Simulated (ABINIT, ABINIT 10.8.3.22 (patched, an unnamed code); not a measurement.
**How the form of the self-energy moves the gap of NaCl (Fm-3m)**

Wanted: the gap of NaCl (Fm-3m) under several approximations, with cost.

Calculated with ABINIT 10.8.3.22 (patched build); PBE and many-body steps on it, plane waves.

The database entry behind the starting cell differs from later determinations by our own check (an axis about 0.4 % short against later determinations), so it need not match the best structure at ambient conditions.

### Step 1. Set-up

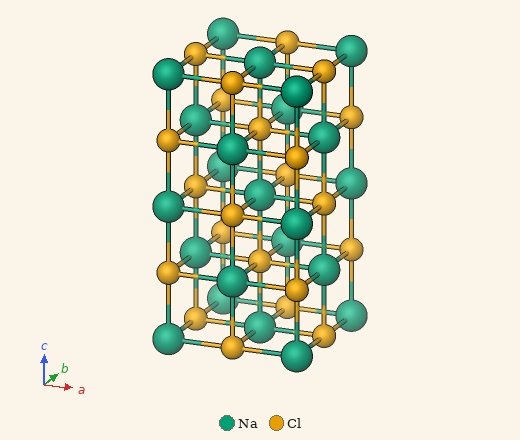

The cell as given, from a free direction (sodium teal, chlorine orange). 1×1×2 cells are drawn. This picture shows the conventional cell, with its axes. Some periodic images of atoms are drawn too.

The cell and positions come from the Crystallography Open Database and are kept as given unless a step says otherwise.

### Step 2. Empty states on the mesh, 4×4×4 mesh, 88 bands

This step: ABINIT 10.8.3.22 (patched build); DFT, PBE, plane waves, norm-conserving pseudopotentials.

The sums over transitions need many empty states on a uniform mesh; this step solves for them.

run.abi reads:

```
acell 3*1.0 Angstrom
rprim 
  0.000000000000 2.810000000000 2.810000000000
  2.810000000000 0.000000000000 2.810000000000
  2.810000000000 2.810000000000 0.000000000000
ntypat 2
znucl 11 17
natom 2
typat 1 2
xred 
  0.000000000000 0.000000000000 0.000000000000
  0.500000000000 0.500000000000 0.500000000000
pp_dirpath "pseudos"
pseudos "Na.upf, Cl.upf"
ecut 38
ngkpt 4 4 4
nshiftk 1
shiftk 0 0 0
kptopt 1
chksymbreak 0
iscf -2
irdden 1
istwfk *1
nband 88
nbdbuf 8
tolwfr 1e-09
nstep 60
prtvol 0
indata_prefix "in"
outdata_prefix "out"
tmpdata_prefix "tmp"
```

Started as:

```
$ abinit run.abi > log
```

Numbers of over 12 decimals in the logs are rounded to 6 here.

What it wrote:

```text
.Version 10.8.3.22 of ABINIT. v10.8.2 released Aug 2026.

 Symmetries : space group Fm -3 m (#225); Bravais cF (face-center cubic)
[... echo of the input left out ...]
== DATASET  1 ==================================================================
-   mpi_nproc: 1, omp_nthreads: -1 (-1 if OMP is not activated)

--- !DatasetInfo
iteration_state: {dtset: 1, }
dimensions: {natom: 2, nkpt: 8, mband: 88, nsppol: 1, nspinor: 1, nspden: 1, mpw: 3383, }
cutoff_energies: {ecut:  38.0, pawecutdg:  -1.0, }
[...]
2.80427    2.88683    2.90839    2.90839    2.90839    2.91871    2.91871    2.91871
   3.02479    3.02479    3.02479    3.04581    3.10904    3.10905    3.18257    3.18592
 prteigrs : prtvol=0 or 1, do not print more k-points.

== END DATASET(S) ==============================================================
================================================================================

 -outvars: echo values of variables after computation  --------
            nband          88
             nkpt           8
          spgroup         225
 [... the other variables as echoed above ...]

 Calculation completed.
```

Elapsed: 47 s, on 1 MPI rank of Intel Xeon Platinum 8375C at 2.90GHz (Ice Lake), shared host; peak memory 0.1 GiB.

Numbers from this step:

```yaml
gap: 5.150 eV
k_of_the_valence_top: 0, 0, 0
k_of_the_conduction_bottom: 0, 0, 0
least_direct_gap: 5.150 eV
k_points_computed: 8
lowest_point_of_the_top_converged_band_above_the_valence_top: 76.1511 eV
```

On this mesh the gap is 5.150 eV.

The density comes from a self-consistent run that is not shown.

### Step 3. Screening, 4×4×4 mesh, 37 bands, screening to 114.3 eV

The RPA dielectric matrix is built and inverted for each q.

This step: RPA screening on PBE, plane waves, norm-conserving pseudopotentials.

Edit run.abi of step 2 so:

```diff
@@ -20,10 +20,11 @@
 chksymbreak 0
-iscf -2
-irdden 1
 istwfk *1
-nband 88
-nbdbuf 8
-tolwfr 1e-09
-nstep 60
-prtvol 0
+occopt 1
+irdwfk 1
+optdriver 3
+nband 37
+ecuteps 4.2
+inclvkb 2
+awtr 1
+symchi 1
 indata_prefix "in"
```

Started as:

```
$ abinit run.abi > log
```

What it wrote:

```text
.Version 10.8.3.22 of ABINIT. v10.8.2 released Aug 2026.

 Symmetries : space group Fm -3 m (#225); Bravais cF (face-center cubic)
[... echo of the input left out ...]
== DATASET  1 ==================================================================
-   mpi_nproc: 1, omp_nthreads: -1 (-1 if OMP is not activated)

--- !DatasetInfo
iteration_state: {dtset: 1, }
dimensions: {natom: 2, nkpt: 8, mband: 37, nsppol: 1, nspinor: 1, nspden: 1, mpw: 3383, }
cutoff_energies: {ecut:  38.0, pawecutdg:  -1.0, }
electrons: {nelect:   1.60000000E+01, charge:   0.00000000E+00, occopt:   1.00000000E+00, tsmear:   1.00000000E-02, }

 SCREENING: Calculation of the susceptibility and dielectric matrices

 Based on a program developped by R.W. Godby, V. Olevano, G. Onida, and L. Reining.
 Incorporated in ABINIT by V. Olevano, G.-M. Rignanese, and M. Torrent.
.Using double precision arithmetic ; gwpc =  8

[... cell and pseudopotentials left out ...]
--------------------------------------------------------------------------------

 ==== K-mesh for the wavefunctions ====
 Number of points in the irreducible wedge :     8
[... list of points left out ...]
 Together with 48 symmetry operations and time-reversal symmetry
 yields    64 points in the full Brillouin Zone.

 ==== Q-mesh for the screening function ====
 Number of points in the irreducible wedge :     8
[... list of points left out ...]
 Together with 48 symmetry operations and time-reversal symmetry
 yields    64 points in the full Brillouin Zone.

 setmesh: FFT mesh size selected  =    27x   27x   27
          total number of points  =        19683

 vcoul_init : cutoff-mode = AUXILIARY_FUNCTION
 q-points for optical limit:   1
     1)      0.000010    0.000020    0.000030

- screening: taking advantage of time-reversal symmetry
- Maximum band index for partially occupied states nbvw = 8
- Remaining bands to be divided among processors   nbcw = 29
- Number of bands treated by each node ~29

 Number of electrons calculated from density =   16.0000; Expected =   16.0000
 average of density, n =  0.053429
 r_s =    1.6471
 omega_plasma =   22.2968 [eV]

 calculating chi0 at frequencies [eV] :
  1    0.000000E+00    0.000000E+00
  2    0.000000E+00    2.229681E+01

--------------------------------------------------------------------------------
  q-point number  1        q = ( 0.000000, 0.000000, 0.000000) [r.l.u.]
--------------------------------------------------------------------------------
[... chi0 elements left out ...]
 For q-point:  0.000010 0.000020 0.000030
  dielectric constant =   2.3604
  dielectric constant without local fields =   2.7744

  Average fulfillment of the sum rule on Im[epsilon] for q-point    1 :     35.73  [%]
[... wings left out ...]
  q-point number  2        q = ( 0.250000, 0.000000, 0.000000) [r.l.u.]
--------------------------------------------------------------------------------
[... chi0 elements left out ...]
  Average fulfillment of the sum rule on Im[epsilon] for q-point    2 :     49.23  [%]

 [... 6 further q-points ...]
```

Elapsed: 11 s, on 1 MPI rank; peak memory 0.19 GiB.

This step gave:

| Quantity | Value |
| --- | --- |
| ε∞ with local fields, on this mesh, along the program's q direction | 2.360 |
| the same without local fields | 2.774 |
| plasma frequency | 22.30 eV |
| plane waves in the screening matrix | 113 |

Local fields lower ε∞ by 15 %. On a Γ-centred mesh this coarse the value itself is usually too large, while a short band sum pulls it down.

### Step 4. G0W0, Godby-Needs plasmon pole

The self-energy is evaluated for the states that the input lists, and the levels follow from it, in one-shot runs by the linearised quasiparticle equation.

This step: G0W0 on PBE, plane waves, norm-conserving pseudopotentials.

Edit run.abi of step 3 so:

```diff
@@ -23,8 +23,15 @@
 irdwfk 1
-optdriver 3
+optdriver 4
 nband 37
+gwcalctyp 0
+ecutsigx 38
+symsigma 1
+nkptgw 1
+kptgw 
+  0.0000000000 0.0000000000 0.0000000000
+bdgw 
+  6 12
 ecuteps 4.2
-inclvkb 2
-awtr 1
-symchi 1
+irdscr 1
+ppmodel 1
 indata_prefix "in"
```

Started as:

```
$ abinit run.abi > log
```

What it wrote:

```text
.Version 10.8.3.22 of ABINIT. v10.8.2 released Aug 2026.

 Symmetries : space group Fm -3 m (#225); Bravais cF (face-center cubic)
[... echo of the input left out ...]
== DATASET  1 ==================================================================
-   mpi_nproc: 1, omp_nthreads: -1 (-1 if OMP is not activated)

--- !DatasetInfo
iteration_state: {dtset: 1, }
dimensions: {natom: 2, nkpt: 8, mband: 37, nsppol: 1, nspinor: 1, nspden: 1, mpw: 3383, }
cutoff_energies: {ecut:  38.0, pawecutdg:  -1.0, }
electrons: {nelect:   1.60000000E+01, charge:   0.00000000E+00, occopt:   1.00000000E+00, tsmear:   1.00000000E-02, }

 SIGMA: Calculation of the GW corrections

 Based on a program developped by R.W. Godby, V. Olevano, G. Onida, and L. Reining.
 Incorporated in ABINIT by V. Olevano, G.-M. Rignanese, and M. Torrent.
.Using double precision arithmetic ; gwpc =  8

[... cell and pseudopotentials left out ...]
--------------------------------------------------------------------------------

 ==== K-mesh for the wavefunctions ====
 Number of points in the irreducible wedge :     8
[... list of points left out ...]
 Together with 48 symmetry operations and time-reversal symmetry
 yields    64 points in the full Brillouin Zone.

 ==== Q-mesh for screening function ====
 Number of points in the irreducible wedge :     8
[... list of points left out ...]
 Together with 48 symmetry operations and time-reversal symmetry
 yields    64 points in the full Brillouin Zone.

 vcoul_init : cutoff-mode = AUXILIARY_FUNCTION
 q-points for optical limit:   1
     1)      0.000010    0.000020    0.000030
 setmesh: FFT mesh size selected  =    45x   45x   45
          total number of points  =        91125

 Number of electrons calculated from density =   16.0000; Expected =   16.0000
 average of density, n =  0.053429
 r_s =    1.6471
 omega_plasma =   22.2968 [eV]

 === KS Band Gaps ===
  >>>> For spin  1
   Minimum direct gap =   5.1497 [eV], located at k-point      :   0.0000  0.0000  0.0000
   Fundamental gap    =   5.1497 [eV], Top of valence bands at :   0.0000  0.0000  0.0000
                                       Bottom of conduction at :   0.0000  0.0000  0.0000
 SIGMA fundamental parameters:
 PLASMON POLE MODEL  1
 number of plane-waves for SigmaX                 3383
 number of plane-waves for SigmaC and W            113
 number of plane-waves for wavefunctions          3383
 number of bands                                    37
 number of independent spin polarizations            1
 number of spinorial components                      1
 number of k-points in IBZ                           8
 number of q-points in IBZ                           8
 number of symmetry operations                      48
 number of k-points in BZ                           64
 number of q-points in BZ                           64
 number of frequencies for dSigma/dE                 9
 frequency step for dSigma/dE [eV]                0.25
 number of omega for Sigma on real axis              0
 max omega for Sigma on real axis  [eV]           0.00
 zcut for avoiding poles [eV]                     0.10

 EPSILON^-1 parameters (SCR file):
 dimension of the eps^-1 matrix on file            113
 dimension of the eps^-1 matrix used               113
 number of plane-waves for wavefunctions          3383
 number of bands                                    37
 number of q-points in IBZ                           8
 number of frequencies                               2
 number of real frequencies                          1
 number of imag frequencies                          1

 matrix elements of self-energy operator (all in [eV])

 Perturbative Calculation

--- !SelfEnergy_ee
iteration_state: {dtset: 1, }
kpoint     : [   0.000,    0.000,    0.000, ]
spin       : 1
KS_gap     :    5.150
QP_gap     :    7.917
Delta_QP_KS:    2.767
data: !SigmaeeData |
     Band     E0 <VxcDFT>   SigX SigC(E0)      Z dSigC/dE  Sig(E)    E-E0       E
        6  -0.539 -14.493 -18.927   2.387   0.816  -0.226 -16.163  -1.669  -2.208
        7  -0.539 -14.493 -18.927   2.387   0.816  -0.226 -16.163  -1.669  -2.208
        8  -0.539 -14.493 -18.927   2.387   0.816  -0.226 -16.163  -1.669  -2.208
        9   4.611  -8.178  -4.163  -2.748   0.867  -0.154  -7.080   1.098   5.709
       10  10.523  -8.376  -3.599  -2.834   0.860  -0.163  -6.706   1.671  12.194
       11  10.523  -8.376  -3.599  -2.834   0.860  -0.163  -6.706   1.671  12.194
       12  10.523  -8.376  -3.599  -2.834   0.860  -0.163  -6.706   1.671  12.194

== END DATASET(S) ==============================================================
================================================================================

 -outvars: echo values of variables after computation  --------
           etotal      0.0000000000E+00
            nband          37
             nkpt           8
          spgroup         225
 [... the other variables as echoed above ...]

 Calculation completed.
```

Run time: 3.9 s. Hardware: 1 MPI rank; peak memory 0.23 GiB.

This step gave:

```
G0W0 gap on the points computed              : 7.917 eV
starting gap on the mesh                     : 5.150 eV
k of the valence top                         : 0, 0, 0
k of the conduction bottom                   : 0, 0, 0
Z at the valence top                         : 0.816
Z at the conduction bottom                   : 0.867
least direct G0W0 gap on the computed points : 7.917 eV
```

The gap on the mesh goes from 5.15 eV to 7.92 eV, a correction of +2.77 eV.

### Step 5. G0W0, Hybertsen-Louie plasmon pole

Edit run.abi of step 4 so:

```diff
@@ -35,3 +35,3 @@
 irdscr 1
-ppmodel 1
+ppmodel 2
 indata_prefix "in"
```

Started as:

```
$ abinit run.abi > log
```

What it wrote:

```text
.Version 10.8.3.22 of ABINIT. v10.8.2 released Aug 2026.

 Symmetries : space group Fm -3 m (#225); Bravais cF (face-center cubic)
[... echo of the input left out ...]
== DATASET  1 ==================================================================
-   mpi_nproc: 1, omp_nthreads: -1 (-1 if OMP is not activated)

--- !DatasetInfo
iteration_state: {dtset: 1, }
dimensions: {natom: 2, nkpt: 8, mband: 37, nsppol: 1, nspinor: 1, nspden: 1, mpw: 3383, }
cutoff_energies: {ecut:  38.0, pawecutdg:  -1.0, }
electrons: {nelect:   1.60000000E+01, charge:   0.00000000E+00, occopt:   1.00000000E+00, tsmear:   1.00000000E-02, }

 SIGMA: Calculation of the GW corrections

 Based on a program developped by R.W. Godby, V. Olevano, G. Onida, and L. Reining.
 Incorporated in ABINIT by V. Olevano, G.-M. Rignanese, and M. Torrent.
.Using double precision arithmetic ; gwpc =  8

[... cell and pseudopotentials left out ...]
--------------------------------------------------------------------------------

 ==== K-mesh for the wavefunctions ====
 Number of points in the irreducible wedge :     8
[... list of points left out ...]
 Together with 48 symmetry operations and time-reversal symmetry
 yields    64 points in the full Brillouin Zone.

 ==== Q-mesh for screening function ====
 Number of points in the irreducible wedge :     8
[... list of points left out ...]
 Together with 48 symmetry operations and time-reversal symmetry
 yields    64 points in the full Brillouin Zone.

 vcoul_init : cutoff-mode = AUXILIARY_FUNCTION
 q-points for optical limit:   1
     1)      0.000010    0.000020    0.000030
 setmesh: FFT mesh size selected  =    45x   45x   45
          total number of points  =        91125

 Number of electrons calculated from density =   16.0000; Expected =   16.0000
[...]
number of q-points in BZ                           64
 number of frequencies for dSigma/dE                 9
 frequency step for dSigma/dE [eV]                0.25
 number of omega for Sigma on real axis              0
 max omega for Sigma on real axis  [eV]           0.00
 zcut for avoiding poles [eV]                     0.10

 EPSILON^-1 parameters (SCR file):
 dimension of the eps^-1 matrix on file            113
 dimension of the eps^-1 matrix used               113
 number of plane-waves for wavefunctions          3383
 number of bands                                    37
 number of q-points in IBZ                           8
 number of frequencies                               2
 number of real frequencies                          1
 number of imag frequencies                          1

 matrix elements of self-energy operator (all in [eV])

 Perturbative Calculation

--- !SelfEnergy_ee
iteration_state: {dtset: 1, }
kpoint     : [   0.000,    0.000,    0.000, ]
spin       : 1
KS_gap     :    5.150
QP_gap     :    7.971
Delta_QP_KS:    2.821
data: !SigmaeeData |
     Band     E0 <VxcDFT>   SigX SigC(E0)      Z dSigC/dE  Sig(E)    E-E0       E
        6  -0.539 -14.493 -18.927   2.119   0.890  -0.123 -16.553  -2.060  -2.599
        7  -0.539 -14.493 -18.927   2.119   0.890  -0.123 -16.553  -2.060  -2.599
        8  -0.539 -14.493 -18.927   2.119   0.890  -0.123 -16.553  -2.060  -2.599
        9   4.611  -8.178  -4.163  -3.173   0.905  -0.105  -7.416   0.761   5.372
       10  10.523  -8.376  -3.599  -3.021   0.906  -0.104  -6.786   1.591  12.114
       11  10.523  -8.376  -3.599  -3.021   0.906  -0.104  -6.786   1.591  12.114
       12  10.523  -8.376  -3.599  -3.021   0.906  -0.104  -6.786   1.591  12.114

== END DATASET(S) ==============================================================
================================================================================

 -outvars: echo values of variables after computation  --------
           etotal      0.0000000000E+00
            nband          37
             nkpt           8
          spgroup         225
 [... the other variables as echoed above ...]

 Calculation completed.
```

Elapsed: 4 s, on 1 MPI rank; peak memory 0.24 GiB.

This step gave:

```
G0W0 gap on the points computed              : 7.971 eV
starting gap on the mesh                     : 5.150 eV
k of the valence top                         : 0, 0, 0
k of the conduction bottom                   : 0, 0, 0
Z at the valence top                         : 0.89
Z at the conduction bottom                   : 0.905
least direct G0W0 gap on the computed points : 7.971 eV
```

Against G0W0 in ABINIT (4×4×4 mesh, 37 bands, screening to 114.3 eV, Godby-Needs plasmon pole), the gap moves by +0.054 eV.

### Step 6. G0W0, von der Linden-Horsch plasmon pole

Edit run.abi of step 5 so:

```diff
@@ -35,3 +35,3 @@
 irdscr 1
-ppmodel 2
+ppmodel 3
 indata_prefix "in"
```

Started as:

```
$ abinit run.abi > log
```

What it wrote:

```text
.Version 10.8.3.22 of ABINIT. v10.8.2 released Aug 2026.

 Symmetries : space group Fm -3 m (#225); Bravais cF (face-center cubic)
[... echo of the input left out ...]
== DATASET  1 ==================================================================
-   mpi_nproc: 1, omp_nthreads: -1 (-1 if OMP is not activated)

--- !DatasetInfo
iteration_state: {dtset: 1, }
dimensions: {natom: 2, nkpt: 8, mband: 37, nsppol: 1, nspinor: 1, nspden: 1, mpw: 3383, }
cutoff_energies: {ecut:  38.0, pawecutdg:  -1.0, }
[...]
10  10.523  -8.376  -3.599  -3.006   0.914  -0.094  -6.757   1.620  12.143
       11  10.523  -8.376  -3.599  -3.006   0.914  -0.094  -6.757   1.620  12.143
       12  10.523  -8.376  -3.599  -3.006   0.914  -0.094  -6.757   1.620  12.143

== END DATASET(S) ==============================================================
================================================================================

 -outvars: echo values of variables after computation  --------
           etotal      0.0000000000E+00
            nband          37
             nkpt           8
          spgroup         225
 [... the other variables as echoed above ...]

 Calculation completed.
```

It took 3.5 s on 1 MPI rank; peak memory 0.24 GiB.

Numbers from this step:

| Item | Value |
| --- | --- |
| G0W0 gap on the points computed | 8.06 eV |
| starting gap on the mesh | 5.150 eV |
| k of the valence top | 0, 0, 0 |
| k of the conduction bottom | 0, 0, 0 |
| least direct G0W0 gap on the computed points | 8.06 eV |

Against G0W0 in ABINIT (4×4×4 mesh, 37 bands, screening to 114.3 eV, Godby-Needs plasmon pole), the gap moves by +0.143 eV.

### Step 7. One-shot COHSEX

This step: one-shot COHSEX on PBE, plane waves, norm-conserving pseudopotentials.

Edit run.abi of step 6 so:

```diff
@@ -25,3 +25,3 @@
 nband 37
-gwcalctyp 0
+gwcalctyp 7
 ecutsigx 38
@@ -35,3 +35,2 @@
 irdscr 1
-ppmodel 3
 indata_prefix "in"
```

Started as:

```
$ abinit run.abi > log
```

What it wrote:

```text
.Version 10.8.3.22 of ABINIT. v10.8.2 released Aug 2026.

 Symmetries : space group Fm -3 m (#225); Bravais cF (face-center cubic)
[... echo of the input left out ...]
== DATASET  1 ==================================================================
-   mpi_nproc: 1, omp_nthreads: -1 (-1 if OMP is not activated)

--- !DatasetInfo
iteration_state: {dtset: 1, }
dimensions: {natom: 2, nkpt: 8, mband: 37, nsppol: 1, nspinor: 1, nspden: 1, mpw: 3383, }
cutoff_energies: {ecut:  38.0, pawecutdg:  -1.0, }
[...]
10  10.523  -8.376  -3.599  -4.123   1.000   0.000  -7.722   0.655  11.178
       11  10.523  -8.376  -3.599  -4.123   1.000   0.000  -7.722   0.655  11.178
       12  10.523  -8.376  -3.599  -4.123   1.000   0.000  -7.722   0.655  11.178

== END DATASET(S) ==============================================================
================================================================================

 -outvars: echo values of variables after computation  --------
           etotal      0.0000000000E+00
            nband          37
             nkpt           8
          spgroup         225
 [... the other variables as echoed above ...]

 Calculation completed.
```

Wall time 3 s (1 MPI rank); peak memory 0.23 GiB.

This step gave:

- quasiparticle gap on the points computed: 9.356 eV
- starting gap on the mesh: 5.150 eV
- k of the valence top: 0, 0, 0
- k of the conduction bottom: 0, 0, 0
- least direct quasiparticle gap on the computed points: 9.356 eV

Against G0W0 in ABINIT (4×4×4 mesh, 37 bands, screening to 114.3 eV, Godby-Needs plasmon pole), the gap moves by +1.439 eV.

[end of part 1 of 2]

[Paths, hosts, dates, memory and timing lines, banners, echoed tables and standing remarks are left out of the program output.]

[Logs are printed without paths, hosts, clocks, repeated set-up lines and the standing remarks that a program may print on its own settings, such as how far it seeks lower states.]

[Runs of the session that timed out or met a known fault of the program may be left out.]

[Hosts, paths, dates, database ids (printed as entryN), source tags and the programs' standing remarks are cut or masked in the printed files.]

[G0W0 gaps are taken among the corrected bands and points alone; a level outside them can change the order at an edge.]

[Where the unnamed code stands beside ABINIT at settings called matched, ABINIT's density can come from a denser mesh and the files from another edition; pairs whose starting gaps differed by over 0.03 eV were left out, so agreement reads better than it is.]
